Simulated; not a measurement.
# Magnetic state of GdMgNi4 from several starts

Does GdMgNi4 prefer parallel or opposed moments?

Program: an electronic-structure code. Level of theory: PBEsol with U = 6 eV on Gd f; plane-wave spin-polarised DFT, collinear, default PAW files, self-consistent single point. Results are calculated unless marked as measured.

## Step 1: Set-up

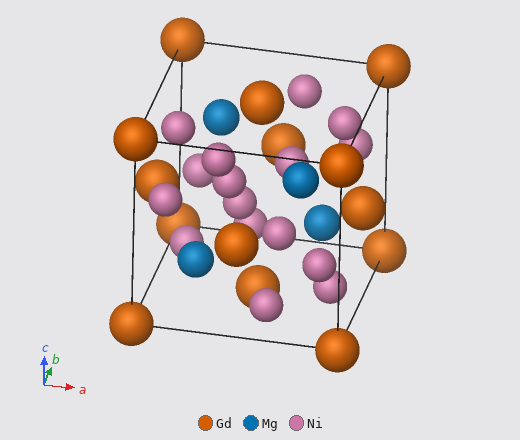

The starting structure, seen slightly off an axis (gadolinium orange, magnesium blue, nickel pink). This picture shows the conventional cell, with its axes. Some periodic images of atoms are drawn too.

As a file:

```cif
data_structure
_symmetry_space_group_name_H-M 'F-43m'
_symmetry_Int_Tables_number 216
_cell_length_a 6.9629
_cell_length_b 6.9629
_cell_length_c 6.9629
_cell_angle_alpha 90.000
_cell_angle_beta 90.000
_cell_angle_gamma 90.000
_cell_volume 337.58
loop_
_atom_site_label
_atom_site_type_symbol
_atom_site_symmetry_multiplicity
_atom_site_Wyckoff_symbol
_atom_site_fract_x
_atom_site_fract_y
_atom_site_fract_z
_atom_site_occupancy
Gd1 Gd 4 a 0.00000 0.00000 0.00000 1
Mg1 Mg 4 c 0.25000 0.25000 0.25000 1
Ni1 Ni 16 e 0.37639 0.12361 0.87639 1
```

## Step 2: Run 1 (ferro +++++)

The first start has every moment pointing the same way.

File input.yaml:

```yaml
crystal:
  lattice:
    - [0.0, 3.4814687601, 3.4814687601]
    - [3.4814687601, 0.0, 3.4814687601]
    - [3.4814687601, 3.4814687601, 0.0]
  atoms:
    - { symbol: Gd, position: [0.0, 0.0, 0.0], spin: 7.0 }
    - { symbol: Mg, position: [0.75, 0.75, 0.75] }
    - { symbol: Ni, position: [0.37639294, 0.37639294, 0.37639294], spin: 1.0 }
    - { symbol: Ni, position: [0.87082117, 0.37639294, 0.37639294], spin: 1.0 }
    - { symbol: Ni, position: [0.37639294, 0.37639294, 0.87082117], spin: 1.0 }
    - { symbol: Ni, position: [0.37639294, 0.87082117, 0.37639294], spin: 1.0 }
magnetization:
  spin_polarized: true
kpoints:
  mp_grid: { grid: [8, 8, 8] }
hamiltonian:
  xc: pbesol
  hubbard: { sites: [{ species: Gd, l: f, u_eff: 6.0 }] }
scf:
  occupations: { method: fermi_dirac, width: 0.15 }
  lower_state_search: "off"
checkpoint:
  write: ground.run
  compress: false
  write_wavefunctions: false
  write_every: 100000
```

Launch:

```console
$ dft run input.yaml --threads 4 --pin off --max-ram 8192MiB --backend cpu --events-out ev --progress --plain --runs-dir out
```

Numbers of over 12 decimals in the logs are rounded to 6 here.

What it wrote:

```text
Gd: projections on atomic orbitals take those of the free atom [Kr 4d10] 4f7 5s2 5p6 5d1 6s2, of charge +0.00 (hamiltonian.pseudopotentials.projection_atoms); the dataset's partial waves leave at most 2.5e-4 of an orbital's norm unspanned inside its sphere
Mg: projections on atomic orbitals take those of the free atom [He] 2s2 2p6 3s2, of charge +0.00 (hamiltonian.pseudopotentials.projection_atoms); the dataset's partial waves leave at most 2.0e-8 of an orbital's norm unspanned inside its sphere
Ni: projections on atomic orbitals take those of the free atom [Ne] 3s2 3p6 3d8 4s2, of charge +0.00 (hamiltonian.pseudopotentials.projection_atoms); the dataset's partial waves leave at most 1.6e-6 of an orbital's norm unspanned inside its sphere
band count auto-derived: 68, from the close of a first SCF at 67 (N_el = 100.0; filled up to band 50; 67 by the electrons, moments and atoms)
Engine: dft, aarch64-unknown-linux-gnu
Pseudopotentials: kind: paw
Pseudopotential: Gd, paw, valence charge 18, recommended cutoff 420 eV (normal), Gd.paw
Pseudopotential: Mg, paw, valence charge 10, recommended cutoff 420 eV (normal), Mg.paw
Pseudopotential: Ni, paw, valence charge 18, recommended cutoff 420 eV (normal), Ni.paw
Functional definition: PBEsol
  exchange = pbesol_x
  correlation = pbesol_c
Crystal: 6 atoms, lattice volume = 84.395 Å³
Basis set: ecut = 420 eV, 1639 PW (Γ)
Bands: 67, of which v1, the nominal top of the filled ones, is band 50 counted from 1 (49 counted from 0)
Symmetry: 24 space group operations
Space group: F-43m (ITA 216), of the structure as read, at distance tolerance 4.4e-5 Å
Magnetic group: BNS 216.74 (UNI 1576), of the structure as read, at distance tolerance 4.4e-5 Å
k-points: 29 of 512 (time reversal used)
Non-local potential: Gd, projectors of the file, l = 0: 3, l = 1: 2, l = 2: 2, l = 3: 3
Non-local potential: Mg, projectors of the file, l = 0: 3, l = 1: 2, l = 2: 1
Non-local potential: Ni, projectors of the file, l = 0: 3, l = 1: 2, l = 2: 3, l = 3: 1
PAW form: soft (Blöchl's): semilocal exchange-correlation on the pseudo side does not see the compensation charge
PAW frozen core: Gd, regenerated for the run's functional, and the local potential with it (the file was generated under x = pbe(κ = 0.804, μ = 0.219515), c = pbe(β = 0.066725))
PAW frozen core: Mg, regenerated for the run's functional, and the local potential with it (the file was generated under x = pbe(κ = 0.804, μ = 0.219515), c = pbe(β = 0.066725))
PAW frozen core: Ni, regenerated for the run's functional, and the local potential with it (the file was generated under x = pbe(κ = 0.804, μ = 0.219515), c = pbe(β = 0.066725))
PAW one-centre angular grid: Gd, 590 points (default); XC on 64 Gauss nodes
PAW one-centre angular grid: Mg, 110 points (default); XC on 64 Gauss nodes
PAW one-centre angular grid: Ni, 590 points (default); XC on 64 Gauss nodes
Initial density: superposition of atomic densities (chi_scale 0.1, normalization cell, long waves kept (reshape's long-wave potential 0.00 eV rms))
Starting moments: Σ|m| = 11 μB on 5 of 6 sites
Initial wavefunctions: pseudopotential atomic-orbital guess
Functional: x = pbesol(κ = 0.804, μ = 0.123457), c = pbesol(β = 0.046)
SCF iter   1: F=—  HF=-34359.227185 eV  |F-HF|=—  |Δ(HF+E_count)|=         —  Δρ=1.85e-1 (↑1.74e-1 ↓1.85e-1)  dr2=3.69e0  dr2_m=2.35e1  M=9.093 μB ∫|m|=9.129 μB  β_m=0.30  ethr=3.10e-3  ⟨swp⟩=5.8  Hψ=12421  notcnv=0  defer=17
preconditioner: auto → Kerker (q_TF=auto, 2.807 Å⁻¹)  [metal: Δε(μ)=0.013 eV  Ē_g=9.382 eV  σ=0.150 eV  W_gap=0.02  n_scr=26 (ndim 8)  ℏωp=30.8 eV  f_vac=0.000  D(μ)=5.56/eV (n_scr^D=58)]
spin=Collinear: Kerker preconditioning applied to the charge; magnetization (m = ρ↑ − ρ↓) channel mixes plain (no charge-response kernel on spin).
SCF iter   2: F=—  HF=-34360.392298 eV  |F-HF|=—  |Δ(HF+E_count)|=    1.17e0  Δρ=1.49e-1 (↑1.16e-1 ↓1.49e-1)  dr2=2.46e0  dr2_m=1.33e1  M=8.363 μB ∫|m|=8.440 μB  β_m=0.30  ethr=3.10e-3  ⟨swp⟩=2.2  Hψ=6844  notcnv=0  defer=122
SCF iter   3: F=—  HF=-34361.227510 eV  |F-HF|=—  |Δ(HF+E_count)|=   8.35e-1  Δρ=1.03e-1 (↑8.72e-2 ↓1.03e-1)  dr2=7.89e-1  dr2_m=6.89e0  M=8.248 μB ∫|m|=8.337 μB  β_m=0.30  ethr=2.46e-3  ⟨swp⟩=2.0  Hψ=4762  notcnv=0  defer=128
SCF iter   4: F=—  HF=-34361.624214 eV  |F-HF|=—  |Δ(HF+E_count)|=   3.97e-1  Δρ=7.35e-2 (↑6.91e-2 ↓7.35e-2)  dr2=2.31e-1  dr2_m=3.92e0  M=8.078 μB ∫|m|=8.177 μB  β_m=0.30  ethr=7.89e-4  ⟨swp⟩=2.4  Hψ=7173  notcnv=0  defer=130
SCF iter   5: F=—  HF=-34361.760813 eV  |F-HF|=—  |Δ(HF+E_count)|=   1.37e-1  Δρ=5.58e-2 (↑5.58e-2 ↓5.17e-2)  dr2=2.80e-2  dr2_m=2.22e0  M=7.959 μB ∫|m|=8.062 μB  β_m=0.30  ethr=2.31e-4  ⟨swp⟩=2.4  Hψ=6107  notcnv=0  defer=130
SCF iter   6: F=—  HF=-34361.952500 eV  |F-HF|=—  |Δ(HF+E_count)|=   1.92e-1  Δρ=4.26e-2 (↑4.26e-2 ↓3.61e-2)  dr2=6.75e-2  dr2_m=1.19e0  M=7.859 μB ∫|m|=7.963 μB  β_m=0.30  ethr=2.80e-5  ⟨swp⟩=2.4  Hψ=7929  notcnv=0  defer=129
SCF iter   7: F=—  HF=-34362.025681 eV  |F-HF|=—  |Δ(HF+E_count)|=   7.32e-2  Δρ=3.24e-2 (↑3.24e-2 ↓2.70e-2)  dr2=3.98e-2  dr2_m=6.78e-1  M=7.745 μB ∫|m|=7.849 μB  β_m=0.30  ethr=2.80e-5  ⟨swp⟩=2.0  Hψ=5420  notcnv=0  defer=124
SCF iter   8: F=—  HF=-34362.058870 eV  |F-HF|=—  |Δ(HF+E_count)|=   3.32e-2  Δρ=2.41e-2 (↑2.13e-2 ↓2.41e-2)  dr2=5.23e-3  dr2_m=3.99e-1  M=7.639 μB ∫|m|=7.739 μB  β_m=0.30  ethr=2.80e-5  ⟨swp⟩=2.1  Hψ=5786  notcnv=0  defer=121
Mixer restart at iter 8: flushing history
spin-set hold released at iteration 8 (site moments contracting): the magnetisation degrees of freedom join the quasi-Newton model from the next iteration; the mixer history was flushed
SCF iter   9: F=—  HF=-34362.084899 eV  |F-HF|=—  |Δ(HF+E_count)|=   2.60e-2  Δρ=1.88e-2 (↑1.71e-2 ↓1.88e-2)  dr2=1.89e-3  dr2_m=2.49e-1  M=7.559 μB ∫|m|=7.655 μB  β_m=0.64  ethr=5.23e-6  ⟨swp⟩=2.0  Hψ=5279  notcnv=0  defer=121
[...]
SCF iter  11: F=—  HF=-34362.145946 eV  |F-HF|=—  |Δ(HF+E_count)|=   1.25e-2  Δρ=1.11e-2 (↑1.11e-2 ↓2.57e-3)  dr2=1.03e-1  dr2_m=1.51e-2  M=7.145 μB ∫|m|=7.271 μB  β_m=0.90  ethr=1.89e-6  ⟨swp⟩=2.6  Hψ=8433  notcnv=0  defer=139
SCF iter  12: F=—  HF=-34362.153748 eV  |F-HF|=—  |Δ(HF+E_count)|=   7.80e-3  Δρ=7.55e-3 (↑4.19e-3 ↓7.55e-3)  dr2=6.69e-2  dr2_m=3.57e-3  M=7.026 μB ∫|m|=7.431 μB  β_m=0.70  ethr=1.89e-6  ⟨swp⟩=3.0  Hψ=9354  notcnv=0  defer=139
SCF iter  13: F=—  HF=-34362.140629 eV  |F-HF|=—  |Δ(HF+E_count)|=   1.31e-2  Δρ=8.37e-4 (↑8.37e-4 ↓3.66e-4)  dr2=4.16e-4  dr2_m=2.37e-4  M=6.943 μB ∫|m|=7.557 μB  β_m=0.77  ethr=1.89e-6  ⟨swp⟩=2.5  Hψ=8066  notcnv=0  defer=121
SCF iter  14: F=—  HF=-34362.140706 eV  |F-HF|=—  |Δ(HF+E_count)|=   7.69e-5  Δρ=3.33e-4 (↑1.08e-4 ↓3.33e-4)  dr2=7.32e-5  dr2_m=1.62e-5  M=6.922 μB ∫|m|=7.596 μB  β_m=0.89  ethr=4.16e-7  ⟨swp⟩=2.2  Hψ=5417  notcnv=0  defer=119
SCF iter  15: F=—  HF=-34362.140767 eV  |F-HF|=—  |Δ(HF+E_count)|=   6.14e-5  Δρ=3.04e-4 (↑2.24e-4 ↓3.04e-4)  dr2=1.57e-4  dr2_m=1.48e-6  M=6.918 μB ∫|m|=7.608 μB  β_m=0.84  ethr=7.32e-8  ⟨swp⟩=2.0  Hψ=4857  notcnv=0  defer=119
SCF iter  16: F=—  HF=-34362.140751 eV  |F-HF|=—  |Δ(HF+E_count)|=   1.58e-5  Δρ=2.98e-5 (↑2.98e-5 ↓1.00e-5)  dr2=3.97e-7  dr2_m=2.92e-7  M=6.916 μB ∫|m|=7.613 μB  β_m=0.92  ethr=7.32e-8  ⟨swp⟩=2.0  Hψ=4856  notcnv=0  defer=119
SCF iter  17: F=-34362.140752 eV  HF=-34362.140752 eV  |F-HF|=1.00e-7  |Δ(HF+E_count)|=   2.19e-7  Δρ=6.72e-6 (↑6.49e-6 ↓6.72e-6)  dr2=9.78e-8  dr2_m=2.62e-9  M=6.915 μB ∫|m|=7.614 μB  ethr=1.00e-10  ⟨swp⟩=8.7  Hψ=14534  notcnv=0
SCF 1, on 67 bands, converged in 17 iterations: F = -34362.140752 eV; the run's SCF on all bands comes behind
  greatest PAW one-centre occupation: 1.001 electrons in one spin orbital (limit 2), on the Ni atom at site 3 (counted from 0), in its partial waves of l = 1
The result of the SCF on 67 bands, without forces or a stress, told ahead of the SCF on all bands, whose result is the run's:
SCF converged after 17 iterations
Magnetization: 6.9151 μB (53.4575 up, 46.5425 down)
Absolute magnetization: 7.6148 μB (∫|ρ↑−ρ↓|, with the PAW one-centre terms)
Spin contamination: 0.4245 ħ² per cell (⟨S²⟩ above its minimum at these occupations)
Per-site moments (μB) at R_I (Å): [(7.054885, 1.191982), (0.010842, 1.189569), (-0.084532, 1.004164), (-0.084532, 1.004164), (-0.084532, 1.004164), (-0.084532, 1.004164)]
Free energy (F): -34362.140752 eV
Harris-Foulkes:  -34362.140752 eV  (|F-HF|=1.00e-7)
Internal energy: -34361.786224 eV  (E = F + TS)
E sigma→0 (E₀):  -34361.963488 eV
Entropy (-TS):   -0.354527 eV (-59.088 meV/atom)
Fermi energy:    15.640924 eV
--- Per-component energies (eV) ---
  E_band       = -1531.335077
  E_kinetic    = 1622.519809
  E_local      = -18965.360420  (includes V_loc(G=0)·N_el)
  E_nonlocal   = 2930.684233
  E_hartree    = 7931.544481
  E_xc         = -602.259399
  E_vxc        = -732.199825  (∫ρ·V_xc dr)
  E_hubbard    = 0.114843  (on-site DFT+U / exact-exchange correction)
  E_vhub       = -20.859809  (the Hubbard potential's part of the band-sum identity)
  E_paw        = -13008.348028  (= ΣΔE_a)
  E_vpaw       = -2229.257226  (= ΣTr[D̂ρ^β])
  E_aug_tail   = 0.001951  (compensation charges beyond the density's cutoff)
  E_ewald      = -14272.192883
  E_core_change = 1.509188  (= ΣΔE_core)
  E_smearing   = -0.354527  (= −TS)
  E_closure    = -0.000000  (closes the sum)
  Σ components = -34362.140752   (vs F -34362.140752, Δ=0.00e0)
--- Band table (eV; the first three rows and the last of 58) ---
  k-point 0 ↑: bands = [... 46 lower, 14.8257, 14.8257, 14.8257, 15.4867, 15.4867, 15.4867, 15.8140, 15.8140, ... 13 higher]
  k-point 1 ↑: bands = [... 46 lower, 14.8214, 14.8430, 14.8430, 15.1339, 15.1339, 15.1850, 15.8140, 15.8336, ... 13 higher]
  k-point 2 ↑: bands = [... 46 lower, 14.4352, 14.8109, 14.8437, 14.8437, 15.0385, 15.0385, 15.8140, 15.9903, ... 13 higher]
  k-point 28 ↓: bands = [... 46 lower, 15.4677, 15.6117, 17.5166, 18.4428, 18.6034, 19.1532, 19.5697, 19.6056, ... 13 higher]
Bands: 68, of which v1, the nominal top of the filled ones, is band 50 counted from 1 (49 counted from 0)
Initial density: handed on by an earlier stage of this run
Starting moments: Σ|m| = 11 μB on 5 of 6 sites; this step starts from the density that it was given
iter 1 solved again at ethr=1.59e-8 eV; its pass at ethr=3.10e-3 eV (dr2=1.59e-5 eV) is discarded
SCF iter   1: F=—  HF=-34362.140752 eV  |F-HF|=—  |Δ(HF+E_count)|=         —  Δρ=5.62e-6 (↑5.37e-6 ↓5.62e-6)  dr2=6.32e-8  dr2_m=2.90e-9  M=6.915 μB ∫|m|=7.614 μB  β_m=0.30  ethr=1.59e-8  ⟨swp⟩=4.0  Hψ=27728  notcnv=0
preconditioner: auto → Kerker (q_TF=auto, 2.807 Å⁻¹)  [metal: Δε(μ)=0.009 eV  Ē_g=10.035 eV  σ=0.150 eV  W_gap=0.02  n_scr=26 (ndim 8)  ℏωp=30.8 eV  f_vac=0.000  D(μ)=4.63/eV (n_scr^D=58)]
spin=Collinear: Kerker preconditioning applied to the charge; magnetization (m = ρ↑ − ρ↓) channel mixes plain (no charge-response kernel on spin).
SCF iter   2: F=-34362.140752 eV  HF=-34362.140752 eV  |F-HF|=3.12e-9  |Δ(HF+E_count)|=   2.81e-8  Δρ=2.61e-6 (↑1.85e-6 ↓2.61e-6)  dr2=4.57e-9  dr2_m=1.53e-9  M=6.915 μB ∫|m|=7.614 μB  ethr=6.32e-11  ⟨swp⟩=6.2  Hψ=13398  notcnv=0
SCF 2 converged in 2 iterations: F = -34362.140752 eV  dr2 = 4.57e-9
  greatest PAW one-centre occupation: 1.001 electrons in one spin orbital (limit 2), on the Ni atom at site 5 (counted from 0), in its partial waves of l = 1
SCF converged after 19 iterations (17 of them on 67 bands)
Magnetization: 6.9151 μB (53.4576 up, 46.5424 down)
Absolute magnetization: 7.6148 μB (∫|ρ↑−ρ↓|, with the PAW one-centre terms)
Spin contamination: 0.4245 ħ² per cell (⟨S²⟩ above its minimum at these occupations)
Per-site moments (μB) at R_I (Å): [(7.054883, 1.191982), (0.010843, 1.189569), (-0.084531, 1.004164), (-0.084531, 1.004164), (-0.084531, 1.004164), (-0.084531, 1.004164)]
Free energy (F): -34362.140752 eV
Harris-Foulkes:  -34362.140752 eV  (|F-HF|=3.12e-9)
Internal energy: -34361.786233 eV  (E = F + TS)
E sigma→0 (E₀):  -34361.963493 eV
Entropy (-TS):   -0.354518 eV (-59.086 meV/atom)
Fermi energy:    15.640854 eV
--- Per-component energies (eV) ---
  E_band       = -1531.340309
  E_kinetic    = 1622.518311
  E_local      = -18965.415971  (includes V_loc(G=0)·N_el)
  E_nonlocal   = 2930.699132
  E_hartree    = 7931.590754
  E_xc         = -602.257568
  E_vxc        = -732.197438  (∫ρ·V_xc dr)
  E_hubbard    = 0.114836  (on-site DFT+U / exact-exchange correction)
  E_vhub       = -20.859815  (the Hubbard potential's part of the band-sum identity)
  E_paw        = -13008.353986  (= ΣΔE_a)
  E_vpaw       = -2229.262244  (= ΣTr[D̂ρ^β])
  E_aug_tail   = 0.001951  (compensation charges beyond the density's cutoff)
  E_ewald      = -14272.192883
  E_core_change = 1.509188  (= ΣΔE_core)
  E_smearing   = -0.354518  (= −TS)
  E_closure    = -0.000000  (closes the sum)
  Σ components = -34362.140752   (vs F -34362.140752, Δ=0.00e0)
--- Band table (eV; the first three rows and the last of 58) ---
  k-point 0 ↑: bands = [... 46 lower, 14.8256, 14.8256, 14.8256, 15.4867, 15.4867, 15.4867, 15.8139, 15.8139, ... 14 higher]
  k-point 1 ↑: bands = [... 46 lower, 14.8213, 14.8429, 14.8429, 15.1338, 15.1338, 15.1850, 15.8139, 15.8335, ... 14 higher]
  k-point 2 ↑: bands = [... 46 lower, 14.4352, 14.8109, 14.8436, 14.8436, 15.0384, 15.0384, 15.8139, 15.9902, ... 14 higher]
  k-point 28 ↓: bands = [... 46 lower, 15.4676, 15.6117, 17.5166, 18.4428, 18.6034, 19.1533, 19.5698, 19.6057, ... 14 higher]
Occupation matrices written to <dir>
```

Run time: 21 s. Hardware: 4 threads of Arm Neoverse V2, shared host; peak memory 0.62 GiB.

The column dr2 measures how far the density is from self-consistency, as an energy; F and HF (Harris–Foulkes) agree once it is small.

Site moment by atom:

```csv
atom,site moment (μB)
Gd1,7.05
Mg2,0.01
Ni3,-0.08
Ni4,-0.08
Ni5,-0.08
Ni6,-0.08
```

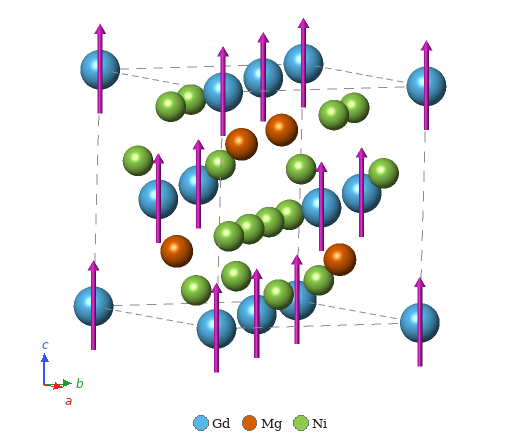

Site moment as arrows, the longest 7.05 μB. Up and down stand for the sign. Arrows give size and sign along the axis of quantisation, drawn up and down the page. Some periodic images of atoms are drawn too.

The run ends ferromagnetic, with moments up to 7.05 μB; some typed moments fell under 0.15 μB.

(Continued in part 2 of 2.)

[Logs and program files are shortened in this print: banners, set-up blocks, solver, clock and traceback lines can be left out without a mark of their own.]

[Logs are printed without paths, hosts, clocks, repeated set-up lines and the standing remarks that a program may print on its own settings, such as how far it seeks lower states.]

[Hosts, paths, dates, database ids (printed as entryN), source tags and the programs' standing remarks are cut or masked in the printed files.]

[Where a cell is said to come from a database of computed structures, the database is the Materials Project.]
